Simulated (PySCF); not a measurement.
# CaO (Calcium monoxide) at PBE/def2-QZVPP

What is the vertical singlet–triplet gap of CaO (Calcium monoxide) at PBE/def2-QZVPP? 

Program for the calculation: PySCF 2.14.0.

### Step 1. The structure to begin with

CaO: 2 atoms, total charge 0, spin state singlet. As SMILES, `[O]=[Ca]`. The shape comes from GFN2-xTB, which is rough for such elements, and wasn't checked as a minimum.

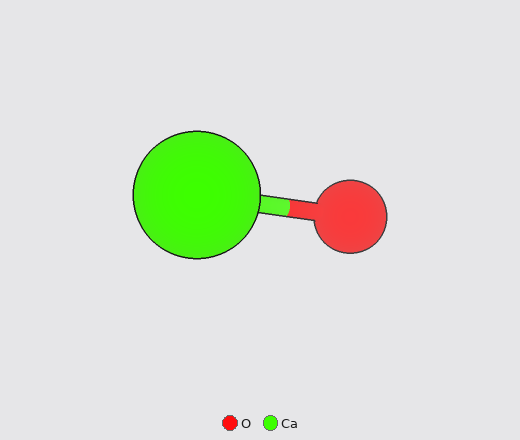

Viewed from a chosen angle; oxygen red, calcium green.

### Step 2. A single-point energy at PBE/def2-QZVPP

Input file run.py:

```python
from pyscf import gto, dft

mol = gto.M(
    atom='''
O    0.000000   0.000000   0.000000
Ca   0.000000   0.000000   1.845680
''',
    max_memory=1860,
    charge=0,
    basis='def2-qzvpp',
    verbose=4,
)

mf = dft.RKS(mol)
mf.xc = 'pbe'
mf.grids.level = 4
mf.conv_tol = 1e-10
mf.kernel()
if not mf.converged:
    mf = mf.newton().run(mf.mo_coeff, mf.mo_occ)

energy = mf.e_tot
print(f'total energy: {energy:.8f} hartree')
```

Run with:

```sh
$ OMP_NUM_THREADS=1 python run.py
```

The log of the run:

```text
PySCF version 2.14.0

[INPUT] num. atoms = 2
[INPUT] num. electrons = 28
[INPUT] charge = 0
[INPUT] spin (= nelec alpha-beta = 2S) = 0
[INPUT] symmetry False subgroup None
[INPUT] Mole.unit = angstrom
[INPUT] Symbol           X                Y                Z      unit          X                Y                Z       unit  Magmom
[INPUT]  1 O      0.000000000000   0.000000000000   0.000000000000 AA    0.000000000000   0.000000000000   0.000000000000 Bohr   0.0
[INPUT]  2 Ca     0.000000000000   0.000000000000   1.845680000000 AA    0.000000000000   0.000000000000   3.487829713587 Bohr   0.0

nuclear repulsion = 45.8737992215335
number of shells = 41
number of NR pGTOs = 206
number of NR cGTOs = 127
basis = def2-qzvpp
ecp = {}

******** <class 'pyscf.dft.rks.RKS'> ********
method = RKS
initial guess = minao
damping factor = 0
level_shift factor = 0
DIIS = <class 'pyscf.scf.diis.CDIIS'>
diis_start_cycle = 1
diis_space = 8
diis_damp = 0
SCF conv_tol = 1e-10
SCF conv_tol_grad = None
SCF max_cycles = 50
direct_scf = True
direct_scf_tol = 1e-13
XC library pyscf.dft.libxc version 7.0.0
    S. Lehtola, C. Steigemann, M. J.T. Oliveira, and M. A.L. Marques.,  SoftwareX 7, 1–5 (2018)
XC functionals = pbe
    J. P. Perdew, K. Burke, and M. Ernzerhof.,  Phys. Rev. Lett. 77, 3865 (1996)
    J. P. Perdew, K. Burke, and M. Ernzerhof.,  Phys. Rev. Lett. 78, 1396 (1997)
    J. P. Perdew, K. Burke, and M. Ernzerhof.,  Phys. Rev. Lett. 77, 3865 (1996)
    J. P. Perdew, K. Burke, and M. Ernzerhof.,  Phys. Rev. Lett. 78, 1396 (1997)
radial grids:
    Treutler-Ahlrichs [JCP 102, 346 (1995); DOI:10.1063/1.469408] (M4) radial grids

becke partition: Becke, JCP 88, 2547 (1988); DOI:10.1063/1.454033
pruning grids: <function nwchem_prune>
grids dens level: 4
symmetrized grids: False
atomic radii adjust function: <function treutler_atomic_radii_adjust>
small_rho_cutoff = 0
Set gradient conv threshold to 1e-05
Initial guess from minao.
tot grids = 58256
init E= -752.397894178283
  HOMO = -0.427480928698483  LUMO = -0.131307563640361  gap/eV = 8.05929
cycle= 1 E= -752.061288314123  delta_E= 0.337  |g|= 1.49  |ddm|= 1.66
  HOMO = -0.0460571145191364  LUMO = -0.0328299156024738  gap/eV = 0.35993
cycle= 2 E= -742.974437844624  delta_E= 9.09  |g|= 3.87  |ddm|= 2.72
  HOMO = -0.212034022632169  LUMO = -0.0686712641331374  gap/eV = 3.90110
cycle= 3 E= -752.483878334671  delta_E= -9.51  |g|= 0.411  |ddm|= 2.67
  HOMO = -0.122089850715718  LUMO = -0.0982668264518882  gap/eV = 0.64826
cycle= 4 E= -752.312778212435  delta_E= 0.171  |g|= 1.03  |ddm|= 1.05
  HOMO = -0.129473218434733  LUMO = -0.0871483450266994  gap/eV = 1.15172
cycle= 5 E= -752.54331255933  delta_E= -0.231  |g|= 0.215  |ddm|= 0.477
  HOMO = -0.134976158941944  LUMO = -0.090735119611263  gap/eV = 1.20386
cycle= 6 E= -752.548929534957  delta_E= -0.00562  |g|= 0.148  |ddm|= 0.0837
  HOMO = -0.141141671052574  LUMO = -0.0913408203278129  gap/eV = 1.35515
cycle= 7 E= -752.55391157686  delta_E= -0.00498  |g|= 0.0216  |ddm|= 0.0738
  HOMO = -0.140664154811921  LUMO = -0.0909756435433496  gap/eV = 1.35209
cycle= 8 E= -752.553995388563  delta_E= -8.38e-05  |g|= 0.0104  |ddm|= 0.014
  HOMO = -0.141619943885529  LUMO = -0.0912388939961656  gap/eV = 1.37094
cycle= 9 E= -752.554021904086  delta_E= -2.65e-05  |g|= 0.00076  |ddm|= 0.00884
  HOMO = -0.141612004405189  LUMO = -0.0912426382403202  gap/eV = 1.37062
cycle= 10 E= -752.554022015002  delta_E= -1.11e-07  |g|= 0.000162  |ddm|= 0.000579
  HOMO = -0.141605769786665  LUMO = -0.0912385930419322  gap/eV = 1.37056
cycle= 11 E= -752.554022020151  delta_E= -5.15e-09  |g|= 3.16e-05  |ddm|= 8.71e-05
  HOMO = -0.141602944027783  LUMO = -0.0912379019585788  gap/eV = 1.37050
cycle= 12 E= -752.554022020398  delta_E= -2.47e-10  |g|= 1.57e-06  |ddm|= 2.56e-05
  HOMO = -0.141602859496514  LUMO = -0.0912379574506327  gap/eV = 1.37050
cycle= 13 E= -752.554022020399  delta_E= -5.68e-13  |g|= 4.84e-07  |ddm|= 2.59e-06
  HOMO = -0.141603034017031  LUMO = -0.0912379588030301  gap/eV = 1.37050
Extra cycle  E= -752.554022020397  delta_E= 2.27e-12  |g|= 3.02e-06  |ddm|= 1.9e-06
converged SCF energy = -752.554022020397
total energy: -752.55402202 hartree
```

Wall time 8.7 s (1 thread of Arm Neoverse V2, shared host); peak memory 0.65 GiB.

### Step 3. The triplet

Input file mol.xyz:

```xyz
2

O      0.000000     0.000000     0.000000
Ca     0.000000     0.000000     1.845680
```

Input file input.py:

```python
from pyscf import gto, dft

molecule = gto.M(
    atom='mol.xyz',
    basis='def2-qzvpp',
    spin=2,
    charge=0,
    verbose=3,
    max_memory=1860,
)

calc0 = dft.UKS(molecule, xc='pbe')
calc0.conv_tol = 1e-10
calc0.grids.level = 4
calc0.kernel()
if not calc0.converged:
    calc0 = calc0.newton().run(calc0.mo_coeff, calc0.mo_occ)

energy = calc0.e_tot
print('Final energy', energy)
```

Run with:

```sh
$ OMP_NUM_THREADS=1 python input.py
```

The log of the run:

```text
WARN: HOMO -0.131307563640366 >= LUMO -0.427480928698495

WARN: HOMO -0.0778478621357098 >= LUMO -0.0778478621355637

WARN: HOMO -0.107405655056832 >= LUMO -0.212914980884939

WARN: HOMO -0.131770223075057 >= LUMO -0.220843520160677

WARN: HOMO -0.125287951520456 >= LUMO -0.213298756280866

WARN: HOMO -0.124915307891248 >= LUMO -0.21749425127315

WARN: HOMO -0.125122486639172 >= LUMO -0.218234757047785

WARN: HOMO -0.12514615522747 >= LUMO -0.217924895354221

WARN: HOMO -0.125131371701257 >= LUMO -0.217988032781361

WARN: HOMO -0.125124846717091 >= LUMO -0.217982134985221

WARN: HOMO -0.125124680285523 >= LUMO -0.217987534808368

WARN: HOMO -0.125124454078527 >= LUMO -0.217986658187901

WARN: HOMO -0.125124578752031 >= LUMO -0.217986604968385

converged SCF energy = -752.489319545399  <S^2> = 2.0025158  2S+1 = 3.0016767
Final energy -752.4893195453988
```

Wall time 13 s (1 thread of Arm Neoverse V2, shared host); peak memory 0.66 GiB.

### Step 4. Outcome

At PBE/def2-QZVPP:

```
                                        quantity          value
                           singlet: total energy  -752.55402 Eh
                          singlet: dipole moment         8.04 D
                            singlet: HOMO energy       -3.85 eV
                            singlet: LUMO energy       -2.48 eV
                          singlet: HOMO–LUMO gap        1.37 eV
                           triplet: total energy  -752.48932 Eh
                          triplet: dipole moment         1.81 D
     triplet: HOMO energy (highest over α and β)       -3.40 eV
                                   triplet: ⟨S²⟩          2.003
vertical energy of the triplet above the singlet       1.761 eV
```

In words: At this shape the triplet lies 1.76 eV (170 kJ/mol) above the singlet.
